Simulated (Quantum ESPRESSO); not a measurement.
# Band structure of GeS

Three layers of GeS, with a = 3.646 Å and b = 4.299 Å in the plane. The bands below were calculated in Quantum ESPRESSO with the PBE functional (a plane-wave cutoff of 544 eV and 8 × 8 × 1 k-points). Dots are the computed points. Zero is the top of the valence band.

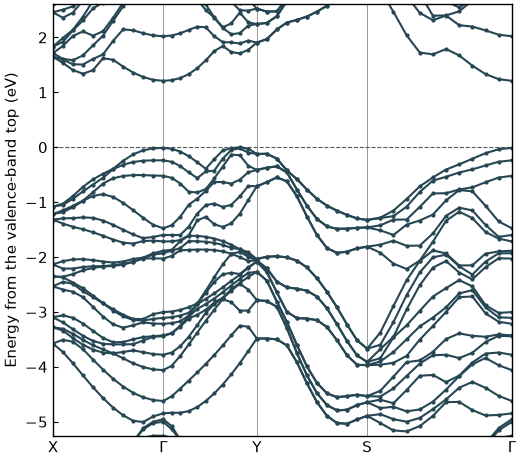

On the lines shown, the highest filled state is between Y and Γ (about 18 % of the way from Y), the lowest empty one at Γ. That makes an indirect gap of 1.21 eV. Vertical transitions start at 1.22 eV, at Γ. Another maximum, at Γ, lies only 12 meV lower. PBE as a rule gives too small a gap, so the measured one is probably larger. Spin–orbit coupling isn't included.

Wall times in the study that this comes from, which may hold more runs than are used here (Quantum ESPRESSO's pw.x, PBE, GeS, 12 atoms, cutoff 544.2 eV), all on 4 MPI ranks of Intel Xeon at 2.70GHz, shared host:

| run | k-mesh | wall time |
| --- | --- | --- |
| SCF | 8×8×1 | 6.1 min |
| bands at fixed density | – | 5.8 min |

Each time is that of one step. Some steps read the files of earlier runs, which need not all be listed here.

[This study's Quantum ESPRESSO runs used version 7.5.]
